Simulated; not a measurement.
# How BeTe (F-43m) expands on warming

Aim: the lattice, expansion, heat capacity and bulk modulus of BeTe as it warms.

Experimental results on record:
- bulk modulus 67 GPa near room temperature (given in “High-Throughput Prediction of Finite-Temperature Properties using the Quasi-Harmonic Approximation”, 2016, arXiv:1603.06924)

Main program and level: unnamed code; DFT PBE+D3(BJ), scalar-relativistic, plane waves, PAW.

The database entry behind the starting cell differs from later determinations by our own check (an axis about 1.5 % short against later determinations), so it need not match the best structure at ambient conditions.

### 1. Set-up

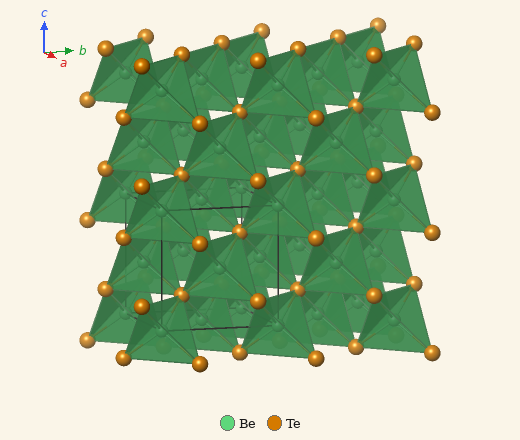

Start, viewed slightly off an axis; beryllium green, tellurium orange. 1×2×2 cells are drawn. This picture shows the conventional cell, with its axes. Some periodic images of atoms are drawn too.

### 2. A first coarse run

Before spending time, one coarse run tells the gap and the pressure of the starting cell.

Input file input.yaml:

```yaml
crystal:
  lattice:
    - [0.0, 2.77, 2.77]
    - [2.77, 0.0, 2.77]
    - [2.77, 2.77, 0.0]
  atoms:
    - { symbol: Be, position: [0.0, 0.0, 0.0] }
    - { symbol: Te, position: [0.25, 0.25, 0.25] }
kpoints:
  mp_grid: { grid: [6, 6, 6] }
hamiltonian:
  xc: pbe
  dispersion: d3bj
scf:
  occupations: { method: gaussian, width: 0.1 }
output:
  forces: true
  stress: true
  eigenvalues: true
```

On the command line:

```
$ dft run input.yaml --threads 4 --pin off --max-ram 8192MiB --backend cpu --events-out ev --progress --plain --runs-dir out
```

Numbers of over 12 decimals in the logs are rounded to 6 here.

What it wrote:

```text
Engine: dft, aarch64-unknown-linux-gnu
Pseudopotentials: kind: paw
Pseudopotential: Be, paw, valence charge 2, recommended cutoff 420 eV (normal), Be.paw
Pseudopotential: Te, paw, valence charge 16, recommended cutoff 420 eV (normal), Te.paw
Functional definition: PBE
  parameter kappa = 0.804
  parameter beta = 0.066725
  exchange = pbe_x(kappa = kappa, mu = beta*pi^2/3)
  correlation = pbe_c(beta = beta)
Crystal: 2 atoms, lattice volume = 42.508 Å³
Basis set: ecut = 420 eV, 869 PW (Γ), exchange–correlation on 54×54×54 points (8 copies of the dense FFT grid, shifted against one another)
Bands: 13, of which v1, the nominal top of the filled ones, is band 9 counted from 1 (8 counted from 0)
Symmetry: 24 space group operations
Space group: F-43m (ITA 216), of the structure as read, at distance tolerance 3.5e-5 Å
k-points: 16 of 216 (time reversal used)
Non-local potential: Be, projectors of the file, l = 0: 2, l = 1: 2, l = 2: 1
Non-local potential: Te, projectors of the file, l = 0: 2, l = 1: 2, l = 2: 2, l = 3: 2
PAW form: soft (Blöchl's): semilocal exchange-correlation on the pseudo side does not see the compensation charge
PAW one-centre angular grid: Be, 110 points (default); XC on 64 Gauss nodes
PAW one-centre angular grid: Te, 590 points (default); XC on 64 Gauss nodes
Initial density: superposition of atomic densities (neutral atoms: chi_scale 0, normalization atom), corrected by the library's trained network
Initial wavefunctions: pseudopotential atomic-orbital guess
Functional: x = pbe(κ = 0.804, μ = 0.219515), c = pbe(β = 0.066725)
SCF iter   1: F=—  HF=-7074.115293 eV  |F-HF|=—  |Δ(HF+E_count)|=         —  Δρ=6.04e-4  dr2=1.64e-4  ethr=1.77e-3  ⟨swp⟩=6.1  Hψ=1278  notcnv=0
preconditioner: auto → none  [insulator: Δε(μ)=1.864 eV  Ē_g=10.564 eV  σ=0.100 eV  W_gap=1.00  n_scr=14 (ndim 8)  ℏωp=16.1 eV  f_vac=0.007  D(μ)=0.00/eV (n_scr^D=0)  ε∞_Penn≈3.3]
SCF iter   2: F=—  HF=-7074.115129 eV  |F-HF|=—  |Δ(HF+E_count)|=   1.64e-4  Δρ=5.01e-4  dr2=1.62e-4  ethr=9.11e-7  ⟨swp⟩=2.2  Hψ=486  notcnv=0
SCF iter   3: F=—  HF=-7074.115071 eV  |F-HF|=—  |Δ(HF+E_count)|=   5.83e-5  Δρ=2.78e-4  dr2=3.48e-5  ethr=8.98e-7  ⟨swp⟩=2.0  Hψ=347  notcnv=0
SCF iter   4: F=—  HF=-7074.115083 eV  |F-HF|=—  |Δ(HF+E_count)|=   1.22e-5  Δρ=1.58e-4  dr2=3.82e-6  ethr=1.94e-7  ⟨swp⟩=2.7  Hψ=345  notcnv=0
SCF iter   5: F=—  HF=-7074.115124 eV  |F-HF|=—  |Δ(HF+E_count)|=   4.14e-5  Δρ=2.47e-4  dr2=3.87e-5  ethr=2.12e-8  ⟨swp⟩=3.1  Hψ=394  notcnv=0  recentre
SCF iter   6: F=—  HF=-7074.115108 eV  |F-HF|=—  |Δ(HF+E_count)|=   1.61e-5  Δρ=1.24e-4  dr2=9.38e-6  ethr=2.12e-8  ⟨swp⟩=2.0  Hψ=352  notcnv=0
SCF iter   7: F=—  HF=-7074.115107 eV  |F-HF|=—  |Δ(HF+E_count)|=   1.50e-6  Δρ=9.53e-5  dr2=5.65e-6  ethr=2.12e-8  ⟨swp⟩=1.0  Hψ=208  notcnv=0
SCF iter   8: F=—  HF=-7074.115105 eV  |F-HF|=—  |Δ(HF+E_count)|=   2.13e-6  Δρ=4.40e-5  dr2=1.20e-6  ethr=2.12e-8  ⟨swp⟩=2.8  Hψ=361  notcnv=0
SCF iter   9: F=-7074.115104 eV  HF=-7074.115104 eV  |F-HF|=8.65e-8  |Δ(HF+E_count)|=   5.73e-7  Δρ=1.12e-5  dr2=7.93e-8  ethr=5.56e-10  ⟨swp⟩=3.0  Hψ=839  notcnv=0
SCF 1 converged in 9 iterations: F = -7074.115104 eV  dr2 = 7.93e-8
  greatest PAW one-centre occupation: 0.998 electrons in one spin orbital (limit 2), on the Te atom at site 1 (counted from 0), in its partial waves of l = 2
SCF converged after 9 iterations
Free energy (F): -7074.115104 eV
Harris-Foulkes:  -7074.115104 eV  (|F-HF|=8.65e-8)
Internal energy: -7074.115104 eV  (E = F + TS)
E sigma→0 (E₀):  -7074.115104 eV
Fermi energy:    9.026798 eV
--- Per-component energies (eV) ---
  E_band       = -258.208836
  E_kinetic    = 201.234990
  E_local      = -1327.348299  (includes V_loc(G=0)·N_el)
  E_nonlocal   = -304.905917
  E_hartree    = 840.339803
  E_xc         = -143.949822
  E_vxc        = -124.913882  (∫ρ·V_xc dr)
  E_paw        = -4722.856369  (= ΣΔE_a)
  E_vpaw       = -382.942748  (= ΣTr[D̂ρ^β])
  E_aug_tail   = -0.000212  (compensation charges beyond the density's cutoff)
  E_ewald      = -1615.915793
  E_disp       = -0.713485  (pairwise vdW)
  E_smearing   = -0.000000  (= −TS)
  E_closure    = -0.000000  (closes the sum)
  Σ components = -7074.115104   (vs F -7074.115104, Δ=0.00e0)
--- Forces (eV/Å), atoms counted from 1 ---
  atom   1  Be     0.00000000    -0.00000000    -0.00000000
  atom   2  Te     0.00000000    -0.00000000     0.00000000
  max |Σ_I F_I| component: 2.84e-16 eV/Å
--- Stress (GPa, compression-positive) ---
        1.479702      -0.000000      -0.000000
        0.000000       1.479702       0.000000
       -0.000000       0.000000       1.479702
  P = ⅓ Tr σ = 1.4797 GPa (14.797 kbar)
--- Band table (eV; the first three rows and the last of 16) ---
  k-point 0: bands = [... 5 lower, -4.5390, 8.0954, 8.0954, 8.0954, 11.6800, 11.6800, 11.6800, 12.2896]
  k-point 1: bands = [... 5 lower, -4.2613, 6.0060, 7.6833, 7.6833, 11.6696, 12.2612, 12.2612, 14.1875]
  k-point 2: bands = [... 5 lower, -3.5583, 3.4054, 7.1054, 7.1054, 11.4192, 12.7294, 12.7294, 15.9563]
  k-point 15: bands = [... 5 lower, -2.4995, 3.0775, 4.4793, 4.7853, 11.7993, 12.3766, 15.6229, 15.9340]
```

It took 0.5 s on 4 threads of Arm Neoverse V2, shared host; peak memory 0.28 GiB.

Numbers from this step:

```
pressure          : 1.480 GPa
gap on the k-mesh : 1.863 eV
volume per atom   : 21.25 Å³
```

The start is under 1.5 GPa at this level and looks like an insulator or semiconductor on this mesh.

### 3. Relaxation

Phonons are second derivatives about a minimum, so cell and atoms are relaxed first, inside the symmetry of the start.

input.yaml, the sections that differ from step 2:

```yaml
kpoints:
  mp_grid: { grid: [8, 8, 8] }
scf:
  occupations: { method: gaussian, width: 0.02 }
relax:
  adjacent_minimum: "off"
  f_tol: 0.005
  max_steps: 80
  cell: { stress_tol: 0.05 }
# crystal, hamiltonian, output: as in step 2
```

What it wrote:

```text
[...]
Crystal: 2 atoms, lattice volume = 42.508 Å³
Basis set: ecut = 420 eV, 869 PW (Γ), exchange–correlation on 54×54×54 points (8 copies of the dense FFT grid, shifted against one another)
Bands: 13, of which v1, the nominal top of the filled ones, is band 9 counted from 1 (8 counted from 0)
Symmetry: 24 space group operations
[...]
k-points: 29 of 512 (time reversal used)
[...]
SCF iter   1: F=—  HF=-7074.121650 eV  |F-HF|=—  |Δ(HF+E_count)|=         —  Δρ=6.07e-4  dr2=1.53e-4  ethr=1.77e-3  ⟨swp⟩=6.8  Hψ=2456  notcnv=0
[...]
SCF iter   7: F=-7074.121434 eV  HF=-7074.121434 eV  |F-HF|=1.59e-8  |Δ(HF+E_count)|=   6.51e-8  Δρ=4.72e-6  dr2=1.47e-8  ethr=5.56e-10  ⟨swp⟩=4.4  Hψ=1149  notcnv=0
SCF 1 converged in 7 iterations: F = -7074.121434 eV  dr2 = 1.47e-8
[...]
relax step   1: F+E_penalty+E_count = -7074.12143447 eV  Δ(F+E_penalty+E_count) = +0.000e0 eV  max|allowed force component| = 1.538e-16 eV/Å  Δτ_max = 0.0000 Å  P = +1.434 GPa  Ω = 42.508 Å³  (7 SCF iters, dr2 threshold 1.00e-7 eV, accepted)
Crystal: 2 atoms, lattice volume = 43.758 Å³
[...]
iter 1 solved again at ethr=2.04e-5 eV; its pass at ethr=3.10e-3 eV (dr2=3.67e-3 eV) is discarded
[...]
SCF iter   5: F=-7074.125027 eV  HF=-7074.125027 eV  |F-HF|=1.43e-8  |Δ(HF+E_count)|=   9.06e-7  Δρ=5.81e-6  dr2=8.10e-9  ethr=1.11e-9  ⟨swp⟩=6.8  Hψ=1895  notcnv=0
SCF 2 converged in 5 iterations: F = -7074.125027 eV  dr2 = 8.10e-9
relax step   2: F+E_penalty+E_count = -7074.12502669 eV  Δ(F+E_penalty+E_count) = -3.592e-3 eV  max|allowed force component| = 4.973e-17 eV/Å  Δτ_max = 0.0000 Å  P = -0.418 GPa  Ω = 43.758 Å³  energy of the carried Pulay correction = -1.945e-4 eV  (5 SCF iters, dr2 threshold 2.00e-7 eV, accepted)
Crystal: 2 atoms, lattice volume = 43.469 Å³
[...]
SCF iter   4: F=-7074.125462 eV  HF=-7074.125462 eV  |F-HF|=3.30e-8  |Δ(HF+E_count)|=   2.02e-7  Δρ=9.66e-6  dr2=4.07e-8  ethr=1.11e-9  ⟨swp⟩=6.0  Hψ=1785  notcnv=0
SCF 3 converged in 4 iterations: F = -7074.125462 eV  dr2 = 4.07e-8
relax step   3: F+E_penalty+E_count = -7074.12546242 eV  Δ(F+E_penalty+E_count) = -4.357e-4 eV  max|allowed force component| = 4.857e-17 eV/Å  Δτ_max = 0.0000 Å  P = -0.013 GPa  Ω = 43.469 Å³  energy of the carried Pulay correction = -1.501e-4 eV  (4 SCF iters, dr2 threshold 2.00e-7 eV, accepted)
[...]
SCF iter   5: F=-7074.125606 eV  HF=-7074.125606 eV  |F-HF|=1.18e-11  |Δ(HF+E_count)|=   2.93e-9  Δρ=1.23e-7  dr2=8.71e-12  ethr=1.00e-12  ⟨swp⟩=6.9  Hψ=1639  notcnv=0
SCF 4 converged in 5 iterations: F = -7074.125606 eV  dr2 = 8.71e-12
relax step   4: F+E_penalty+E_count = -7074.12560647 eV  Δ(F+E_penalty+E_count) = -1.440e-4 eV  max|allowed force component| = 9.252e-18 eV/Å  Δτ_max = 0.0000 Å  P = -0.013 GPa  Ω = 43.469 Å³  stress off target by 1.27e-2 GPa  SCF on the basis re-selected at this cell (its energy is not comparable with the rows above)  (5 SCF iters)
basis re-selected at this cell: Δ(F+E_penalty+E_count) = -1.440e-4 eV, ΔP = +0.000 GPa vs the last step (what re-selecting the basis moved, of the pressure what is left beyond the Pulay correction that the steps carried, after the strain that the cell walked since its last selection, with what the two solves' SCF thresholds leave and, on support functions, any second-order correction that the steps lacked; it is no m [...]
SCF converged after 5 iterations
Free energy (F): -7074.125606 eV
[...]
Internal energy: -7074.125606 eV  (E = F + TS)
E sigma→0 (E₀):  -7074.125606 eV
Fermi energy:    8.740259 eV
[...]
--- Stress (GPa, compression-positive) ---
       -0.012746      -0.000000      -0.000000
       -0.000000      -0.012746       0.000000
       -0.000000       0.000000      -0.012746
  P = ⅓ Tr σ = -0.0127 GPa (-0.127 kbar)
--- Band table (eV; the first three rows and the last of 29) ---
  k-point 0: bands = [... 5 lower, -4.6994, 7.7797, 7.7797, 7.7797, 11.3859, 11.3859, 11.3859, 11.8047]
  k-point 1: bands = [... 5 lower, -4.5461, 6.4332, 7.5333, 7.5333, 11.3787, 11.7436, 11.7436, 13.0557]
  k-point 2: bands = [... 5 lower, -4.1217, 4.3728, 7.0775, 7.0775, 11.1696, 12.2893, 12.2893, 14.9627]
  k-point 28: bands = [... 5 lower, -2.7353, 3.0844, 3.9483, 4.4495, 13.0998, 13.3386, 13.4114, 14.0966]
--- Relaxed structure (3 steps of the walk, 3 accepted, 1 SCFs on fresh bases) ---
  F+E_penalty+E_count = -7074.12560647 eV   max|allowed force component| = 9.252e-18 eV/Å   (the final SCF, on the basis selected at the relaxed cell)
  cell:  # Å, volume = 43.4690 Å³
    - [0, 2.790721, 2.790721]
    - [2.790721, 0, 2.790721]
    - [2.790721, 2.790721, 0]
  atoms:
    - { symbol: Be, position: [0, 0, 0] }
    - { symbol: Te, position: [0.25, 0.25, 0.25] }
```

It took 2.2 s on 4 threads; peak memory 0.33 GiB.

Relaxation path:

```csv
step,energy less that of the first step (eV),largest force component (eV/Å),pressure (GPa),volume (Å³)
1,0.0000,0.0000,1.43,42.51
2,-0.0036,0.0000,-0.42,43.76
3,-0.0040,0.0000,-0.01,43.47
4*,-0.0042,0.0000,-0.01,43.47
```

Relaxation steps marked * repeat the geometry before them on a plane-wave basis chosen anew for their cell, so energy and pressure can jump there.

Forces are held to the 24 operations that the run works with; a distortion that breaks them can't arise in this run.

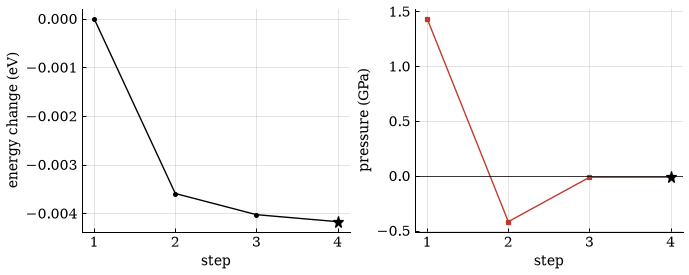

Energy and pressure along the relaxation. Stars mark steps on a basis chosen anew.

```csv
"conventional cell, symmetrised",before,after,change
a (Å),5.540,5.581,+0.7 %
b (Å),5.540,5.581,+0.7 %
c (Å),5.540,5.581,+0.7 %
volume (Å³/atom),21.25,21.73,+2.3 %
```

Final coordinates:

```
Be Te
1.0
     0.00000    2.79072    2.79072
     2.79072    0.00000    2.79072
     2.79072    2.79072    0.00000
Be Te
1 1
Direct
  0.00000 0.00000 0.00000
  0.25000 0.25000 0.25000
```

Numbers from this step:

* pressure: -0.01275 GPa
* gap on the k-mesh: 1.921 eV
* volume per atom: 21.73 Å³

The relaxation ends with a pressure of -0.01 GPa.

### 4. Tight relaxation

The thresholds are tightened for a last relaxation ahead of the phonons, and where mesh or smearing change with them the cell follows.

input.yaml, the sections that differ from step 3:

```yaml
crystal:
  lattice:
    - [0.0, 2.7907213891, 2.7907213891]
    - [2.7907213891, 0.0, 2.7907213891]
    - [2.7907213891, 2.7907213891, 0.0]
  atoms:
    - { symbol: Be, position: [0.0, 0.0, 0.0] }
    - { symbol: Te, position: [0.25, 0.25, 0.25] }
scf:
  occupations: { method: fixed }
relax:
  adjacent_minimum: "off"
  f_tol: 0.001
  max_steps: 60
  cell: { stress_tol: 0.01 }
# kpoints, hamiltonian, output: as in step 3
```

What it wrote:

```text
[...]
Crystal: 2 atoms, lattice volume = 43.469 Å³
Basis set: ecut = 420 eV, 869 PW (Γ), exchange–correlation on 54×54×54 points (8 copies of the dense FFT grid, shifted against one another)
Bands: 13, of which v1, the nominal top of the filled ones, is band 9 counted from 1 (8 counted from 0)
Symmetry: 24 space group operations
[...]
k-points: 29 of 512 (time reversal used)
[...]
k-point 28: bands = [... 5 lower, -2.7325, 3.0869, 3.9505, 4.4519, 13.1036, 13.3420, 13.4156, 14.1013]
--- Relaxed structure (2 steps of the walk, 2 accepted, 1 SCFs on fresh bases) ---
[...]
cell:  # Å, volume = 43.4576 Å³
    - [0, 2.790477, 2.790477]
    - [2.790477, 0, 2.790477]
    - [2.790477, 2.790477, 0]
  atoms:
    - { symbol: Be, position: [0, 0, 0] }
    - { symbol: Te, position: [0.25, 0.25, 0.25] }
[key lines of the parts left out:]
SCF converged after 6 iterations
Free energy (F): -7074.125609 eV
Fermi energy:    7.783321 eV
P = ⅓ Tr σ = 0.0035 GPa (0.035 kbar)
```

The job ended after 1.7 s (4 threads; peak memory 0.32 GiB; 5.8 s of CPU time).

Little changed from the start: no atom moved by 0.005 Å and no cell edge by 0.1 %.

Numbers from this step:

```yaml
pressure: 0.003468 GPa
gap_on_the_k_mesh: 1.920 eV
```

The residual pressure is 0.0035 GPa, small enough for phonons.

(Part 1 of 2 ends here.)

[Logs are printed without paths, hosts, clocks, repeated set-up lines and the standing remarks that a program may print on its own settings, such as how far it seeks lower states.]

[Hosts, paths, dates, database ids (printed as entryN), source tags and the programs' standing remarks are cut or masked in the printed files.]

[A step with changed settings may run another functional than the one named; its input shows which.]
